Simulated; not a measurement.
# C₄F₁₀: single points with varied inputs

How do the results and run time of C₄F₁₀ respond when the settings are drawn wide?

The runs use an electronic-structure code, Gaussian basis; the settings change from run to run.

## (1) The molecule

The structure was relaxed beforehand with PBE0-D4 in a triple-zeta def2 set.

SMILES `FC(F)(F)C(F)(F)C(F)(F)C(F)(F)F`, 14 atoms, charge 0, spin multiplicity 1.

Atoms are counted from 1 here; the program's logs count them from 0.

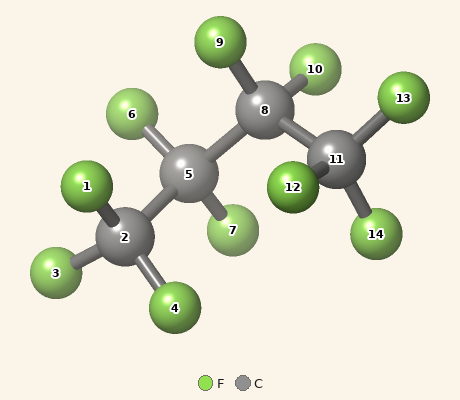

The structure; fluorine green, carbon grey; atoms are numbered from 1 in the order of the file.

Geometry (Å):

```xyz
14
C4F10
F    -2.1591   -0.1091    0.6352
C    -1.6056    0.4091   -0.4515
F    -2.3819    1.3806   -0.9078
F    -1.5106   -0.5294   -1.3833
C    -0.2064    1.0003   -0.1322
F    -0.3935    2.0849    0.6306
F     0.3496    1.3752   -1.2889
C     0.8032    0.0976    0.6412
F     0.3532   -0.0821    1.8874
F     1.9521    0.7837    0.6897
C     1.1213   -1.3013    0.0487
F     0.0780   -2.1089    0.1807
F     2.1438   -1.8200    0.7123
F     1.4429   -1.2097   -1.2335
```

## (2) wPBEh/6-31G*

This run has multiplicity 3, atoms shaken by 0.08 Å.

Input file in.yaml:

```yaml
crystal:
  periodic: [false, false, false]
  atoms:
    - {symbol: F, position_ang: [-2.175201, 0.048107, 0.574633]}
    - {symbol: C, position_ang: [-1.751519, 0.389689, -0.463313]}
    - {symbol: F, position_ang: [-2.292474, 1.382153, -0.902176]}
    - {symbol: F, position_ang: [-1.351663, -0.500160, -1.332316]}
    - {symbol: C, position_ang: [-0.124167, 1.157421, -0.092700]}
    - {symbol: F, position_ang: [-0.481187, 2.068949, 0.683724]}
    - {symbol: F, position_ang: [0.328609, 1.328532, -1.298380]}
    - {symbol: C, position_ang: [0.843817, 0.059035, 0.678756]}
    - {symbol: F, position_ang: [0.383298, -0.023813, 1.982653]}
    - {symbol: F, position_ang: [2.060787, 0.764780, 0.639749]}
    - {symbol: C, position_ang: [1.139788, -1.301543, 0.068772]}
    - {symbol: F, position_ang: [0.040465, -2.131704, 0.288204]}
    - {symbol: F, position_ang: [2.150945, -1.880819, 0.631309]}
    - {symbol: F, position_ang: [1.268820, -1.363276, -1.197096]}
basis:
  gaussian: {orbitals: "6-31G*"}
magnetization: {spin_polarized: true, initial_magnetization: 2}
hamiltonian: {xc: {name: wPBEh}}
output: {forces: true}
```

Launch:

```console
dft run in.yaml --threads 4 --pin off --events-out ev --progress --plain --max-ram 66560MiB --backend cpu
```

The program printed, shortened:

```text
Functional definition: wPBEh
  name "wPBEh"
  cite "Heyd, Scuseria & Ernzerhof, J. Chem. Phys. 118, 8207 (2003) doi:10.1063/1.1564060"
  cite "Krukau, Vydrov, Izmaylov & Scuseria, J. Chem. Phys. 125, 224106 (2006) doi:10.1063/1.2404663"
  cite "Heyd & Scuseria, J. Chem. Phys. 120, 7274 (2004) doi:10.1063/1.1668634"
  cite "Ernzerhof & Perdew, J. Chem. Phys. 109, 3313 (1998) doi:10.1063/1.476928"
  cite "Perdew, Burke & Ernzerhof, Phys. Rev. Lett. 77, 3865 (1996) doi:10.1103/PhysRevLett.77.3865"
  parent pbe
[...]
1834 factors; integrals over basis functions are off by at most 1.1e-3 eV
118 factors; integrals over basis functions are off by at most 2.0e-7 eV
[...]
mean field -31278.91813661 eV, -1149.4790399083 hartree, gradient 8.3e-5 eV, S^2 2.004046; 0 other end points of the search recorded, 0 dependent functions left out
[...]
reference -31278.91815113 eV, -1149.4790404418 hartree; 58, 56 occupied and 152, 154 virtual orbitals, 1834 factors
Total energy: -31278.91815113 eV, -1149.4790404418 hartree
Atom 0 at    -2.175201     0.048107     0.574633 Å, force    -3.322468    -4.365367     9.546816 eV/Å
Atom 1 at    -1.751519     0.389689    -0.463313 Å, force     1.597774    -2.590543    -6.768763 eV/Å
Atom 2 at    -2.292474     1.382153    -0.902176 Å, force    -3.757348     6.124055    -3.967660 eV/Å
Atom 3 at    -1.351663    -0.500160    -1.332316 Å, force    -0.227651    -0.919359    -0.453758 eV/Å
Atom 4 at    -0.124167     1.157421    -0.092700 Å, force    10.223598    -5.098740     2.921050 eV/Å
Atom 5 at    -0.481187     2.068949     0.683724 Å, force    -2.220577     3.506867     1.474897 eV/Å
Atom 6 at     0.328609     1.328532    -1.298380 Å, force    -0.754718     1.335544    -1.837689 eV/Å
Atom 7 at     0.843817     0.059035     0.678756 Å, force    -3.225822     2.458365    -0.800947 eV/Å
Atom 8 at     0.383298    -0.023813     1.982653 Å, force     1.020785    -0.156008    -1.362261 eV/Å
Atom 9 at     2.060787     0.764780     0.639749 Å, force     0.853613    -0.154522     0.636527 eV/Å
Atom 10 at     1.139788    -1.301543     0.068772 Å, force    -3.086485    -1.004500     1.837022 eV/Å
Atom 11 at     0.040465    -2.131704     0.288204 Å, force     0.273941     0.510944     0.757906 eV/Å
Atom 12 at     2.150945    -1.880819     0.631309 Å, force     1.741560    -0.714905     1.135867 eV/Å
Atom 13 at     1.268820    -1.363276    -1.197096 Å, force     0.883798     1.068170    -3.119007 eV/Å
Dipole moment:    -0.521721     0.270965    -0.177995 e Å
```

Run time: 12 s. Hardware: 4 threads of AMD EPYC 7R13, shared host; peak memory 1.2 GiB.

Largest force 11.792 eV/Å, dipole 2.95 D, ⟨S²⟩ 2.004.

## (3) r2SCANh/6-31++G**

This run has multiplicity 3, restricted open-shell orbitals, coordinates scaled by 1.12, a grid of angular degree 23.

Input file in.yaml:

```yaml
crystal:
  periodic: [false, false, false]
  atoms:
    - {symbol: F, position_ang: [-2.418211, -0.122222, 0.711467]}
    - {symbol: C, position_ang: [-1.798223, 0.458235, -0.505642]}
    - {symbol: F, position_ang: [-2.667782, 1.546304, -1.016737]}
    - {symbol: F, position_ang: [-1.691868, -0.592964, -1.549307]}
    - {symbol: C, position_ang: [-0.231143, 1.120367, -0.148011]}
    - {symbol: F, position_ang: [-0.440724, 2.335065, 0.706292]}
    - {symbol: F, position_ang: [0.391535, 1.540184, -1.443558]}
    - {symbol: C, position_ang: [0.899557, 0.109295, 0.718159]}
    - {symbol: F, position_ang: [0.395598, -0.091985, 2.113842]}
    - {symbol: F, position_ang: [2.186357, 0.877697, 0.772484]}
    - {symbol: C, position_ang: [1.255900, -1.457458, 0.054541]}
    - {symbol: F, position_ang: [0.087320, -2.361959, 0.202404]}
    - {symbol: F, position_ang: [2.401046, -2.038385, 0.797782]}
    - {symbol: F, position_ang: [1.616079, -1.354881, -1.381571]}
basis:
  gaussian: {orbitals: "6-31++G**", final_grid: {core_spheres: 8, valence_spheres: 7, degree: 23}}
magnetization: {spin_polarized: false, initial_magnetization: 2}
hamiltonian: {xc: {name: r2SCANh}}
output: {forces: true}
```

Launched as before.

The program printed, shortened:

```text
Functional definition: r2SCANh
  name "r2SCANh"
  cite "Bursch, Neugebauer, Ehlert & Grimme, J. Chem. Phys. 156, 134105 (2022) doi:10.1063/5.0086040"
  cite "Furness, Kaplan, Ning, Perdew & Sun, J. Phys. Chem. Lett. 11, 8208 (2020) doi:10.1021/acs.jpclett.0c02405"
  cite "Furness, Kaplan, Ning, Perdew & Sun, J. Phys. Chem. Lett. 11, 9248 (2020) doi:10.1021/acs.jpclett.0c03077"
  parent r2scan
[...]
2284 factors; their error is unknown
[...]
mean field -31289.90850449 eV, -1149.8829284783 hartree, gradient 1.7e-8 eV, S^2 2.000000; 12 other end points of the search recorded, 0 dependent functions left out
[...]
reference -31289.90854003 eV, -1149.8829297843 hartree; 58, 56 occupied and 208, 210 virtual orbitals, 2284 factors
Total energy: -31289.90854003 eV, -1149.8829297843 hartree
Atom 0 at    -2.418211    -0.122222     0.711467 Å, force     1.960186     1.869254    -4.108186 eV/Å
[...]
Atom 4 at    -0.231143     1.120367    -0.148011 Å, force    -1.374558    -0.241315     2.341267 eV/Å
Atom 5 at    -0.440724     2.335065     0.706292 Å, force     0.987109    -2.830466    -2.904352 eV/Å
Atom 6 at     0.391535     1.540184    -1.443558 Å, force    -0.847441     0.050679     1.881184 eV/Å
Atom 7 at     0.899557     0.109295     0.718159 Å, force     1.432982     0.351878    -2.289104 eV/Å
Atom 8 at     0.395598    -0.091985     2.113842 Å, force     1.175271     0.551434    -1.606998 eV/Å
Atom 9 at     2.186357     0.877697     0.772484 Å, force    -3.601010    -1.985278     0.698750 eV/Å
Atom 10 at     1.255900    -1.457458     0.054541 Å, force    -0.027071    -1.156063    -0.018046 eV/Å
Atom 11 at     0.087320    -2.361959     0.202404 Å, force     3.603832     2.759824    -0.782617 eV/Å
Atom 12 at     2.401046    -2.038385     0.797782 Å, force    -3.633961     2.015036    -2.588391 eV/Å
Atom 13 at     1.616079    -1.354881    -1.381571 Å, force    -1.200478    -0.471532     4.748611 eV/Å
Dipole moment:    -0.009743    -0.017930    -0.008172 e Å
```

Wall time 5.2 min (4 threads of AMD EPYC 7R13, shared host); peak memory 2.8 GiB.

Largest force 4.921 eV/Å, dipole 0.11 D.

## (4) rPW86-PBE/cc-pCVTZ

Options: density fitting with cc-pVTZ-jkfit, a point charge of 2.00 e beside it.

Input file in.yaml:

```yaml
crystal:
  periodic: [false, false, false]
  atoms:
    - {symbol: F, position_ang: [-2.159117, -0.109127, 0.635239]}
    - {symbol: C, position_ang: [-1.605557, 0.409138, -0.451467]}
    - {symbol: F, position_ang: [-2.381948, 1.380629, -0.907801]}
    - {symbol: F, position_ang: [-1.510596, -0.529432, -1.383310]}
    - {symbol: C, position_ang: [-0.206378, 1.000328, -0.132153]}
    - {symbol: F, position_ang: [-0.393504, 2.084879, 0.630618]}
    - {symbol: F, position_ang: [0.349585, 1.375164, -1.288891]}
    - {symbol: C, position_ang: [0.803176, 0.097585, 0.641213]}
    - {symbol: F, position_ang: [0.353213, -0.082129, 1.887359]}
    - {symbol: F, position_ang: [1.952105, 0.783658, 0.689718]}
    - {symbol: C, position_ang: [1.121339, -1.301301, 0.048697]}
    - {symbol: F, position_ang: [0.077964, -2.108892, 0.180718]}
    - {symbol: F, position_ang: [2.143791, -1.819986, 0.712305]}
    - {symbol: F, position_ang: [1.442928, -1.209715, -1.233546]}
basis:
  gaussian: {orbitals: cc-pCVTZ, fitting: {mean_field: cc-pVTZ-jkfit}, point_charges: [{charge: 2.00, position_ang: [4.947, -0.005, -0.179]}]}
hamiltonian: {xc: {name: rPW86-PBE}}
output: {forces: true}
```

Launch:

```console
dft run in.yaml --threads 4 --pin off --events-out ev --progress --plain --max-ram 66560MiB --backend cuda --devices 0, --max-vram 37GiB
```

The program printed, shortened:

```text
Functional definition: rPW86-PBE
  name "rPW86-PBE"
  cite "Murray, Lee & Langreth, J. Chem. Theory Comput. 5, 2754 (2009) doi:10.1021/ct900365q"
  cite "Perdew, Burke & Ernzerhof, Phys. Rev. Lett. 77, 3865 (1996) doi:10.1103/PhysRevLett.77.3865"
  parent pbe
[...]
1106 factors; integrals over basis functions are off by at most 1.3e1 eV
[...]
mean field -31381.06767998 eV, -1153.2329663877 hartree, gradient 8.5e-5 eV, S^2 0.000000; 0 other end points of the search recorded, 0 dependent functions left out
[...]
reference -31381.06775431 eV, -1153.2329691194 hartree; 57, 57 occupied and 545, 545 virtual orbitals, 1106 factors
Total energy: -31381.06775431 eV, -1153.2329691194 hartree
Atom 0 at    -2.159117    -0.109127     0.635239 Å, force    -0.305026    -0.473856     1.081692 eV/Å
Atom 1 at    -1.605557     0.409138    -0.451467 Å, force    -0.271678     0.250431     0.119604 eV/Å
[...]
Atom 4 at    -0.206378     1.000328    -0.132153 Å, force    -0.748569    -0.413522     0.311763 eV/Å
Atom 5 at    -0.393504     2.084879     0.630618 Å, force     0.069813     0.785091     0.673699 eV/Å
Atom 6 at     0.349585     1.375164    -1.288891 Å, force     0.888675     0.341856    -1.233781 eV/Å
Atom 7 at     0.803176     0.097585     0.641213 Å, force    -2.301886    -0.933007    -0.255248 eV/Å
Atom 8 at     0.353213    -0.082129     1.887359 Å, force     0.012378    -0.104414     0.699742 eV/Å
Atom 9 at     1.952105     0.783658     0.689718 Å, force     2.849372     1.133179     0.020675 eV/Å
Atom 10 at     1.121339    -1.301301     0.048697 Å, force    -2.458322     0.424083     0.263444 eV/Å
Atom 11 at     0.077964    -2.108892     0.180718 Å, force    -0.255109    -0.305943     0.106013 eV/Å
Atom 12 at     2.143791    -1.819986     0.712305 Å, force     2.205825    -0.708789     0.933813 eV/Å
Atom 13 at     1.442928    -1.209715    -1.233546 Å, force     0.867413     0.174162    -1.547761 eV/Å
Dipole moment:    -0.692908    -0.046634     0.009985 e Å
```

Wall time 9 s (1 × H100 (card shared with other runs) with 4 threads of AMD EPYC 7R13, shared host).

Largest force 3.067 eV/Å, dipole 3.34 D.

## (5) r2SCAN0/cc-pCVTZ

Options: charge +1, multiplicity 2, D3(BJ) dispersion, relativity set to scalar.

Changes to in.yaml since step 4:

```diff
@@ -18,4 +18,5 @@
 basis:
-  gaussian: {orbitals: cc-pCVTZ, fitting: {mean_field: cc-pVTZ-jkfit}, point_charges: [{charge: 2.00, position_ang: [4.947, -0.005, -0.179]}]}
-hamiltonian: {xc: {name: rPW86-PBE}}
-output: {forces: true}
+  gaussian: {orbitals: cc-pCVTZ}
+total_charge: 1
+magnetization: {spin_polarized: true, initial_magnetization: 1}
+hamiltonian: {xc: {name: r2SCAN0}, dispersion: d3bj, pseudopotentials: {relativity: scalar}}
```

Same command.

The program printed, shortened:

```text
Warning: the engine holds no damping parameters fitted to this dispersion correction and functional, so the run takes those fitted to r2scan0 beside the three-body term, which d3bj leaves out (hamiltonian.dispersion, under Limitations)
Functional definition: r2SCAN0
  name "r2SCAN0"
  cite "Bursch, Neugebauer, Ehlert & Grimme, J. Chem. Phys. 156, 134105 (2022) doi:10.1063/5.0086040"
  cite "Furness, Kaplan, Ning, Perdew & Sun, J. Phys. Chem. Lett. 11, 8208 (2020) doi:10.1021/acs.jpclett.0c02405"
  cite "Furness, Kaplan, Ning, Perdew & Sun, J. Phys. Chem. Lett. 11, 9248 (2020) doi:10.1021/acs.jpclett.0c03077"
  parent r2scan
[...]
2966 factors; their error is unknown
[...]
mean field -31323.23502983 eV, -1151.1076556951 hartree, gradient 8.2e-5 eV, S^2 0.754047; 0 other end points of the search recorded, 0 dependent functions left out
reference -31323.23503403 eV, -1151.1076558492 hartree; 57, 56 occupied and 545, 546 virtual orbitals, 2966 factors
Total energy: -31323.34286577 eV, -1151.1116185926 hartree
Relativity: scalar
```

Run time: 15 s. Hardware: 1 × H100 (card shared with other runs) with 4 threads of AMD EPYC 7R13, shared host; peak host memory 1.4 GiB.

⟨S²⟩ 0.754.

## (6) PBE0-DH/STO-3G

This run has coordinates scaled by 1.25.

Input file in.yaml:

```yaml
crystal:
  periodic: [false, false, false]
  atoms:
    - {symbol: F, position_ang: [-2.698897, -0.136408, 0.794049]}
    - {symbol: C, position_ang: [-2.006946, 0.511423, -0.564333]}
    - {symbol: F, position_ang: [-2.977435, 1.725786, -1.134751]}
    - {symbol: F, position_ang: [-1.888246, -0.661790, -1.729137]}
    - {symbol: C, position_ang: [-0.257972, 1.250410, -0.165191]}
    - {symbol: F, position_ang: [-0.491880, 2.606099, 0.788272]}
    - {symbol: F, position_ang: [0.436981, 1.718955, -1.611114]}
    - {symbol: C, position_ang: [1.003970, 0.121981, 0.801517]}
    - {symbol: F, position_ang: [0.441516, -0.102662, 2.359198]}
    - {symbol: F, position_ang: [2.440131, 0.979572, 0.862147]}
    - {symbol: C, position_ang: [1.401674, -1.626627, 0.060872]}
    - {symbol: F, position_ang: [0.097455, -2.636114, 0.225897]}
    - {symbol: F, position_ang: [2.679738, -2.274983, 0.890382]}
    - {symbol: F, position_ang: [1.803660, -1.512144, -1.541932]}
basis:
  gaussian: {orbitals: STO-3G}
hamiltonian: {xc: {name: PBE0-DH}}
output: {forces: true}
```

Launch:

```console
dft run in.yaml --threads 4 --pin off --events-out ev --progress --plain --max-ram 66560MiB --backend cpu
```

The program printed, shortened:

```text
Functional definition: PBE0-DH
  name "PBE0-DH"
  cite "Brémond & Adamo, J. Chem. Phys. 135, 024106 (2011) doi:10.1063/1.3604569"
  cite "Perdew, Burke & Ernzerhof, Phys. Rev. Lett. 77, 3865 (1996) doi:10.1103/PhysRevLett.77.3865"
[...]
998 factors; integrals over basis functions are off by at most 4.0e-5 eV
[...]
mean field -30819.10293999 eV, -1132.5811431063 hartree, gradient 6.1e-6 eV, S^2 0.000000; 0 other end points of the search recorded, 0 dependent functions left out
14 core orbitals not correlated: weight in the atoms' cores, before any rotation towards them, 1.000 or more for the frozen orbitals, at most 0.000 for the correlated occupied ones
reference -30819.10294620 eV, -1132.5811433344 hartree; 43, 43 occupied and 13, 13 virtual orbitals, 998 factors
second order -23.55046858 eV of doubles, -0.00000000 eV of singles
[...]
Atom 4 at    -0.257972     1.250410    -0.165191 Å, force     0.913590     3.606382    -0.827348 eV/Å
Atom 5 at    -0.491880     2.606099     0.788272 Å, force     1.133793    -6.148901    -4.532815 eV/Å
Atom 6 at     0.436981     1.718955    -1.611114 Å, force    -3.193818    -2.043195     6.752805 eV/Å
Atom 7 at     1.003970     0.121981     0.801517 Å, force     1.774331     1.341903     3.094574 eV/Å
Atom 8 at     0.441516    -0.102662     2.359198 Å, force     2.699997     1.134214    -7.169321 eV/Å
Atom 9 at     2.440131     0.979572     0.862147 Å, force    -6.627064    -3.963939    -0.100732 eV/Å
Atom 10 at     1.401674    -1.626627     0.060872 Å, force     0.626238    -2.515813    -0.914767 eV/Å
Atom 11 at     0.097455    -2.636114     0.225897 Å, force     6.100029     4.607744    -0.840288 eV/Å
Atom 12 at     2.679738    -2.274983     0.890382 Å, force    -5.923114     2.898173    -3.930082 eV/Å
Atom 13 at     1.803660    -1.512144    -1.541932 Å, force    -1.869084    -0.644994     7.440486 eV/Å
Dipole moment:    -0.013969    -0.025718    -0.011785 e Å
```

Run time: 3.9 s. Hardware: 4 threads of AMD EPYC 7R13, shared host.

Largest force 7.744 eV/Å, dipole 0.15 D.

## (7) HF/6-31++G**

Options: multiplicity 3, high accuracy.

Input file in.yaml:

```yaml
crystal:
  periodic: [false, false, false]
  atoms:
    - {symbol: F, position_ang: [-2.159117, -0.109127, 0.635239]}
    - {symbol: C, position_ang: [-1.605557, 0.409138, -0.451467]}
    - {symbol: F, position_ang: [-2.381948, 1.380629, -0.907801]}
    - {symbol: F, position_ang: [-1.510596, -0.529432, -1.383310]}
    - {symbol: C, position_ang: [-0.206378, 1.000328, -0.132153]}
    - {symbol: F, position_ang: [-0.393504, 2.084879, 0.630618]}
    - {symbol: F, position_ang: [0.349585, 1.375164, -1.288891]}
    - {symbol: C, position_ang: [0.803176, 0.097585, 0.641213]}
    - {symbol: F, position_ang: [0.353213, -0.082129, 1.887359]}
    - {symbol: F, position_ang: [1.952105, 0.783658, 0.689718]}
    - {symbol: C, position_ang: [1.121339, -1.301301, 0.048697]}
    - {symbol: F, position_ang: [0.077964, -2.108892, 0.180718]}
    - {symbol: F, position_ang: [2.143791, -1.819986, 0.712305]}
    - {symbol: F, position_ang: [1.442928, -1.209715, -1.233546]}
basis:
  gaussian: {orbitals: "6-31++G**"}
magnetization: {spin_polarized: true, initial_magnetization: 2}
hamiltonian: {xc: {name: HF}}
accuracy: high
output: {forces: true}
```

Same command.

The program printed, shortened:

```text
Functional definition: HF
  name "HF"
  cite "Fock, Z. Phys. 61, 126 (1930) doi:10.1007/BF01340294"
  parent pbe
[...]
5627 factors; integrals over basis functions are off by at most 4.5e-9 eV
[...]
mean field -31169.88794582 eV, -1145.4722543000 hartree, gradient 3.1e-8 eV, S^2 2.016957; 2 other end points of the search recorded, 0 dependent functions left out
[...]
reference -31169.88794582 eV, -1145.4722543000 hartree; 58, 56 occupied and 208, 210 virtual orbitals, 5627 factors
Total energy: -31169.88794582 eV, -1145.4722543000 hartree
Atom 0 at    -2.159117    -0.109127     0.635239 Å, force     0.020192     0.365363    -0.865212 eV/Å
Atom 1 at    -1.605557     0.409138    -0.451467 Å, force    -0.257348    -1.243252    -0.438750 eV/Å
Atom 2 at    -2.381948     1.380629    -0.907801 Å, force     0.558775    -0.520265     0.481414 eV/Å
[...]
Atom 4 at    -0.206378     1.000328    -0.132153 Å, force    -4.992215     0.861289     1.707837 eV/Å
Atom 5 at    -0.393504     2.084879     0.630618 Å, force     0.909702     0.560545    -1.009750 eV/Å
Atom 6 at     0.349585     1.375164    -1.288891 Å, force     1.333697     1.543571    -1.515474 eV/Å
Atom 7 at     0.803176     0.097585     0.641213 Å, force     4.218875    -2.282249    -2.358989 eV/Å
Atom 8 at     0.353213    -0.082129     1.887359 Å, force    -0.196626     0.549053     2.474074 eV/Å
Atom 9 at     1.952105     0.783658     0.689718 Å, force    -0.478369     0.227829     1.372779 eV/Å
Atom 10 at     1.121339    -1.301301     0.048697 Å, force    -0.886341    -0.860717    -0.526368 eV/Å
Atom 11 at     0.077964    -2.108892     0.180718 Å, force     0.656794     0.282515    -0.303634 eV/Å
Atom 12 at     2.143791    -1.819986     0.712305 Å, force    -0.556977     0.526095    -0.478872 eV/Å
Atom 13 at     1.442928    -1.209715    -1.233546 Å, force    -0.034895    -0.392283     0.852574 eV/Å
Dipole moment:    -0.000426    -0.000660    -0.000278 e Å
```

It took 2.5 min on 4 threads of AMD EPYC 7R13, shared host; peak memory 3.5 GiB.

Largest force 5.346 eV/Å, dipole 0.00 D, ⟨S²⟩ 2.017.

[end of part 1 of 2]
